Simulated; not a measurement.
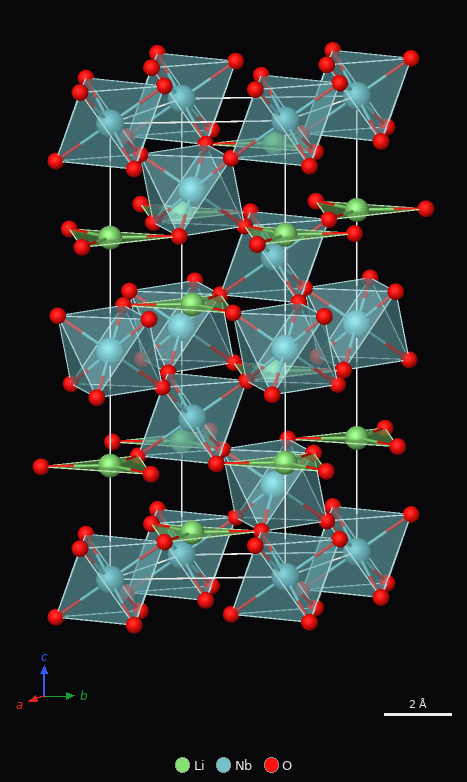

Fig. 1: The input geometry (polyhedral view of the cell 3 times as large as that of the calculation, set on its symmetry axes, seen slightly off an axis; polyhedra are completed across the faces of the cell).

## Run report: LiNbO3, single-point calculation

- system: LiNbO3 (R-3c, 10 atoms in the cell)
- method: DFT LDA, scalar-relativistic, plane waves, PAW, PAW set soft_1, no spin polarisation

The structure derives from an entry of the Crystallography Open Database.

### Input file
```yaml
crystal:
  lattice:
    - [2.6448997443, 1.5270335794, 4.61617]
    - [-2.6448997443, 1.5270335794, 4.61617]
    - [0.0, -3.0540671587, 4.61617]
  atoms:
    - { symbol: Li, position: [0.25, 0.25, 0.25] }
    - { symbol: Li, position: [0.75, 0.75, 0.75] }
    - { symbol: Nb, position: [0.0, 0.0, 0.0] }
    - { symbol: Nb, position: [0.5, 0.5, 0.5] }
    - { symbol: O, position: [0.14355, 0.35645, 0.75] }
    - { symbol: O, position: [0.75, 0.14355, 0.35645] }
    - { symbol: O, position: [0.35645, 0.75, 0.14355] }
    - { symbol: O, position: [0.85645, 0.64355, 0.25] }
    - { symbol: O, position: [0.25, 0.85645, 0.64355] }
    - { symbol: O, position: [0.64355, 0.25, 0.85645] }
basis:
  ecutwfc: 420
kpoints:
  mp_grid: { grid: [6, 6, 6] }
hamiltonian:
  xc: lda
  pseudopotentials: { kind: paw, paw: { folder: soft_1 } }
scf:
  occupations: { method: gaussian, width: 0.1 }
output:
  forces: true
  stress: true
  eigenvalues: true
```

Hardware: 4 threads of Arm Neoverse V1, 24 GiB of memory available, shared host.

Run as:
```bash
dft run input.yaml --threads 4 --pin off --max-ram 8192MiB --backend cpu --events-out ev --progress --plain --runs-dir out
```

### Log
```
Warning: [file] the record states the generating functional pbe (its physics header spells it `PBE`), which answers neither for hamiltonian.xc's functional nor for the lda family's — results may be inconsistent (PPs are generated against a specific XC)
Warning: [file] the record states the generating functional pbe (its physics header spells it `PBE`), which answers neither for hamiltonian.xc's functional nor for the lda family's — results may be inconsistent (PPs are generated against a specific XC)
Warning: [file] the record states the generating functional pbe (its physics header spells it `PBE`), which answers neither for hamiltonian.xc's functional nor for the lda family's — results may be inconsistent (PPs are generated against a specific XC)
Engine: dft, aarch64-unknown-linux-gnu
Pseudopotentials: kind: paw
Pseudopotential: Li, paw, valence charge 3, recommended cutoff 420 eV (normal), [file]
Pseudopotential: Nb, paw, valence charge 13, recommended cutoff 420 eV (normal), [file]
Pseudopotential: O, paw, valence charge 6, recommended cutoff 420 eV (normal), [file]
Functional definition: SPW92
  exchange = slater_x
  correlation = pw_c
Crystal: 10 atoms, lattice volume = 111.864 Å³
Basis set: ecut = 420 eV, 2193 PW (Γ)
Bands: 44, of which v1, the nominal top of the filled ones, is band 34 counted from 1 (33 counted from 0)
Symmetry: 12 space group operations
Space group: R-3c (ITA 167), of the structure as read, at distance tolerance 4.8e-5 Å
k-points: 32 of 216
Non-local potential: Li, projectors of the file, l = 0: 3, l = 1: 2, l = 2: 1
Non-local potential: Nb, projectors of the file, l = 0: 3, l = 1: 2, l = 2: 2, l = 3: 1
Non-local potential: O, projectors of the file, l = 0: 2, l = 1: 2, l = 2: 1
PAW form: soft (Blöchl's): semilocal exchange-correlation on the pseudo side does not see the compensation charge
PAW frozen core: Nb, regenerated for the run's functional, and the local potential with it (the file was generated under x = pbe(κ = 0.804, μ = 0.2195149727645171), c = pbe(β = 0.06672455060314922))
PAW frozen core: O, regenerated for the run's functional, and the local potential with it (the file was generated under x = pbe(κ = 0.804, μ = 0.2195149727645171), c = pbe(β = 0.06672455060314922))
PAW one-centre angular grid: Li, 110 points (default); XC on 64 Gauss nodes
PAW one-centre angular grid: Nb, 590 points (default); XC on 64 Gauss nodes
PAW one-centre angular grid: O, 110 points (default); XC on 64 Gauss nodes
Initial density: superposition of atomic densities (chi_scale 0.1, normalization cell, long waves kept (reshape's long-wave potential 0.00 eV rms))
Initial wavefunctions: pseudopotential atomic-orbital guess
Functional: x = slater, c = lda
SCF iter   1: F=—  HF=-12632.435940 eV  |F-HF|=—  |Δ(HF+E_count)|=         —  Δρ=8.24e-2  dr2=7.80e0  ethr=3.10e-3  ⟨swp⟩=6.0  Hψ=5784  notcnv=0
preconditioner: auto → Resta (q_TF=auto, 2.511 Å⁻¹)  ε∞=5.0  [insulator: Δε(μ)=3.814 eV  Ē_g=12.185 eV  σ=0.100 eV  W_gap=1.00  n_scr=26 (ndim 8)  ℏωp=24.3 eV  f_vac=0.000  D(μ)=0.00/eV (n_scr^D=0)  ε∞_Penn≈5.0]
SCF iter   2: F=—  HF=-12631.083184 eV  |F-HF|=—  |Δ(HF+E_count)|=    1.35e0  Δρ=4.43e-2  dr2=8.59e-1  ethr=3.10e-3  ⟨swp⟩=2.1  Hψ=2647  notcnv=0  defer=110
SCF iter   3: F=—  HF=-12630.934602 eV  |F-HF|=—  |Δ(HF+E_count)|=   1.49e-1  Δρ=2.01e-2  dr2=2.12e-1  ethr=1.26e-3  ⟨swp⟩=2.0  Hψ=2088  notcnv=0  defer=110
SCF iter   4: F=—  HF=-12630.911145 eV  |F-HF|=—  |Δ(HF+E_count)|=   2.35e-2  Δρ=6.09e-3  dr2=1.91e-2  ethr=3.12e-4  ⟨swp⟩=1.2  Hψ=1303  notcnv=0  defer=110
SCF iter   5: F=—  HF=-12630.909859 eV  |F-HF|=—  |Δ(HF+E_count)|=   1.29e-3  Δρ=9.90e-4  dr2=9.43e-4  ethr=2.81e-5  ⟨swp⟩=3.0  Hψ=2531  notcnv=0  defer=78
automatic band count: iteration 5 solves 43 bands in place of 44: the levels show a gap, and the empty bands left out lie too high to hold charge; the band table lists the bands solved (type scf.n_extra_bands for more)
SCF iter   6: F=—  HF=-12630.909744 eV  |F-HF|=—  |Δ(HF+E_count)|=   1.15e-4  Δρ=1.32e-4  dr2=1.84e-5  ethr=1.39e-6  ⟨swp⟩=2.0  Hψ=1496  notcnv=0  defer=78
SCF iter   7: F=—  HF=-12630.909742 eV  |F-HF|=—  |Δ(HF+E_count)|=   2.46e-6  Δρ=2.57e-5  dr2=8.99e-7  ethr=2.70e-8  ⟨swp⟩=2.0  Hψ=1951  notcnv=0  defer=78
SCF iter   8: F=-12630.909742 eV  HF=-12630.909742 eV  |F-HF|=8.93e-10  |Δ(HF+E_count)|=   9.49e-8  Δρ=2.93e-6  dr2=9.86e-9  ethr=1.47e-10  ⟨swp⟩=9.2  Hψ=5453  notcnv=0
SCF 1 converged in 8 iterations: F = -12630.909742 eV  dr2 = 9.86e-9
  greatest PAW one-centre occupation: 1.000 electrons in one spin orbital (limit 2), on the Li atom at site 1 (counted from 0), in its partial waves of l = 0
```

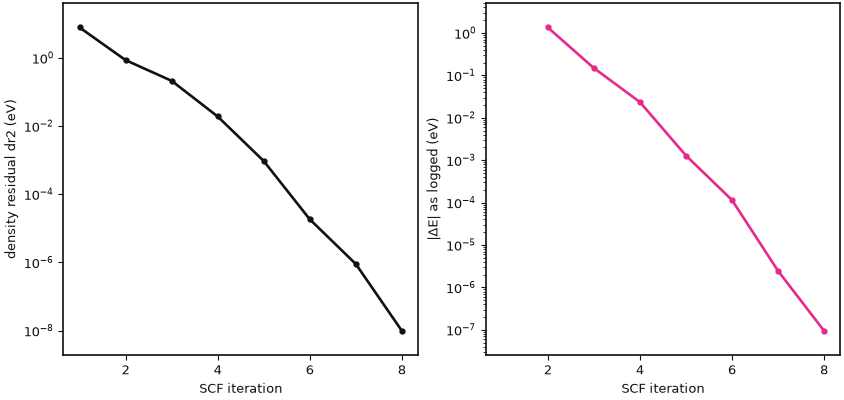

Fig. 2: Convergence of the self-consistent field: density residual dr2 and size of the energy change against the SCF iteration. The residual falls at every step.

```
SCF converged after 8 iterations
Free energy (F): -12630.909742 eV
Harris-Foulkes:  -12630.909742 eV  (|F-HF|=8.93e-10)
Internal energy: -12630.909742 eV  (E = F + TS)
E sigma→0 (E₀):  -12630.909742 eV
Fermi energy:    7.658035 eV
--- Per-component energies (eV) ---
  E_band       = -578.820602
  E_kinetic    = 1777.170669
  E_local      = -4381.910966  (includes V_loc(G=0)·N_el)
  E_nonlocal   = 471.906938
  E_hartree    = 1526.352064
  E_xc         = -768.204768
  E_vxc        = -964.991484  (∫ρ·V_xc dr)
  E_paw        = -6895.198713  (= ΣΔE_a)
  E_vpaw       = -533.703457  (= ΣTr[D̂ρ^β])
  E_aug_tail   = 0.005196  (compensation charges beyond the density's cutoff)
  E_ewald      = -4362.463078
  E_core_change = 1.432916  (= ΣΔE_core)
  E_smearing   = -0.000000  (= −TS)
  E_closure    = 0.000000  (closes the sum)
  Σ components = -12630.909742   (vs F -12630.909742, Δ=0.00e0)
--- Forces (eV/Å), atoms counted from 1 ---
  atom   1  Li     0.00000000     0.00000000    -0.00000000
  atom   2  Li    -0.00000000     0.00000000     0.00000000
  atom   3  Nb    -0.00000000     0.00000000    -0.00000000
  atom   4  Nb     0.00000000     0.00000000    -0.00000000
  atom   5  O     -0.02376614     0.00000000    -0.00000000
  atom   6  O      0.01188307    -0.02058208     0.00000000
  atom   7  O      0.01188307     0.02058208    -0.00000000
  atom   8  O      0.02376614    -0.00000000     0.00000000
  atom   9  O     -0.01188307     0.02058208    -0.00000000
  atom  10  O     -0.01188307    -0.02058208     0.00000000
  max |Σ_I F_I| component: 1.04e-17 eV/Å
--- Stress (GPa, compression-positive) ---
      -11.116341      -0.000000      -0.000000
       -0.000000     -11.116341       0.000000
       -0.000000       0.000000     -10.715166
  P = ⅓ Tr σ = -10.9826 GPa (-109.826 kbar)
--- Band table (eV; the first three rows and the last of 32) ---
  k-point 0: bands = ["-47.8179", "-47.8066", "-35.6793", "-35.6776", "-24.1104", "-24.1104", "-24.0929", "-23.9610", "-23.9610", "-23.9247", "-10.2494", "-9.6891", "-9.6891", "-8.5172", "-8.5018", "-8.5018", "1.5841", "1.5841", "1.9770", "2.0811", "2.0811", "2.8247", "4.2167", "4.2167", "4.6638", "5.2476", "5.8394", "5.9480", "5.9480", "6.2017", "6.2017", "6.3035", "6.3234", "6.3234", "8.8632", "8.8632", "9.0488", "11.1812", "11.1812", "12.0704", "12.9090", "13.6719", "13.6719"]
  k-point 1: bands = ["-47.8171", "-47.8073", "-35.6792", "-35.6777", "-24.1013", "-24.1008", "-24.0820", "-23.9718", "-23.9714", "-23.9363", "-10.1446", "-9.6221", "-9.6197", "-8.6326", "-8.6044", "-8.5941", "1.7794", "1.7972", "2.1414", "2.2055", "2.2178", "2.8982", "4.0304", "4.1433", "4.4669", "5.0792", "5.4672", "5.6031", "5.8123", "6.0242", "6.0556", "6.1627", "6.3897", "6.4364", "9.1441", "9.2029", "9.3609", "11.2660", "11.2712", "11.8574", "13.2593", "13.6381", "13.7455"]
  k-point 2: bands = ["-47.8150", "-47.8094", "-35.6789", "-35.6781", "-24.0756", "-24.0743", "-24.0520", "-24.0008", "-23.9996", "-23.9679", "-9.8522", "-9.4379", "-9.4255", "-8.9688", "-8.8374", "-8.8313", "2.2949", "2.3041", "2.5096", "2.6260", "2.7070", "3.1226", "3.5874", "3.8092", "3.8810", "4.5076", "4.6002", "4.7559", "5.7236", "5.9737", "6.0943", "6.1372", "6.3365", "6.3779", "9.8003", "9.8317", "10.0310", "11.1010", "11.1429", "11.3478", "13.9600", "14.1022", "14.2333"]
  k-point 31: bands = ["-47.8122", "-47.8122", "-35.6785", "-35.6785", "-24.0370", "-24.0370", "-24.0370", "-24.0370", "-24.0117", "-24.0117", "-9.4456", "-9.4456", "-9.1353", "-9.1353", "-9.1353", "-9.1353", "2.8299", "2.8299", "2.8299", "2.8299", "3.1836", "3.1836", "3.5745", "3.5745", "3.5745", "3.5745", "4.0314", "4.0314", "5.9211", "5.9211", "6.1379", "6.1379", "6.1379", "6.1379", "10.5497", "10.5497", "10.8124", "10.8124", "10.8124", "10.8124", "14.9408", "14.9408", "15.0682"]
```

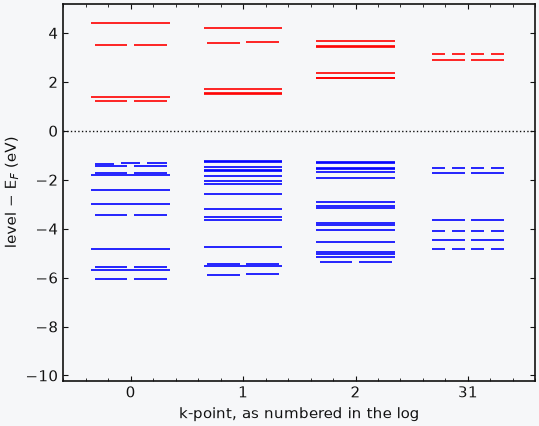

Fig. 3: Kohn–Sham levels near the Fermi level (dotted) at the few k-points that the log prints; levels within 0.02 eV of each other stand side by side. Among these points the highest filled and lowest empty levels are 2.43 eV apart; the gap on the full mesh, 2.35 eV, has an edge at a point that isn't printed.

### Summary

- outcome: converged
- space group (tolerance 0.01 Å): R-3c (167)
- electrons treated: 68
- free energy: −12630.9097 eV
- Fermi energy: 7.658 eV
- gap on the k-point mesh: 2.35 eV
- pressure: −10.98 GPa
- largest force (length of the vector): 0.024 eV/Å
- wall time: 2.6 s (CPU time 9.4 s)
- peak memory: 0.48 GiB

The program warns: the PAW datasets were made with another functional. The cell is under a tension of 11.0 GPa at this level, so it is not at its equilibrium volume.
